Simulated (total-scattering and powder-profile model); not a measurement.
# GaP on a powder diffractometer, simulated

GaP (space group P6₃mc, No. 186), with a = 3.842 Å and c = 6.333 Å (computed by DFT). The scan is simulated, not measured: kinematic lines for Cu Kα₁ radiation, an instrument's peak width, crystallites of 25 nm and a microstrain of 0.02 %, a background and counting noise; each point is the mean of five steps.

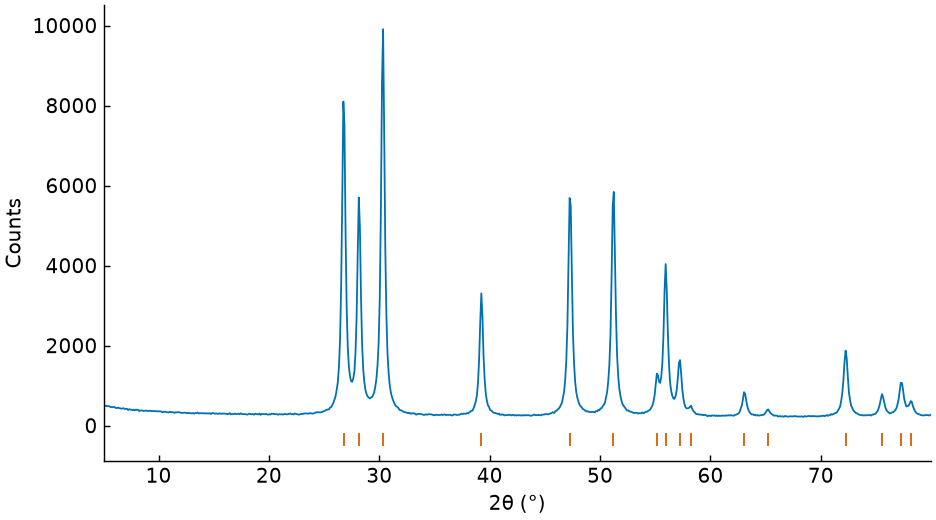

The ticks mark the lines that reach 0.4 % of the strongest; all 14 that reach 3 % of the strongest form maxima of their own. The highest peak, at 30.32°, is (101) with d = 2.945 Å.
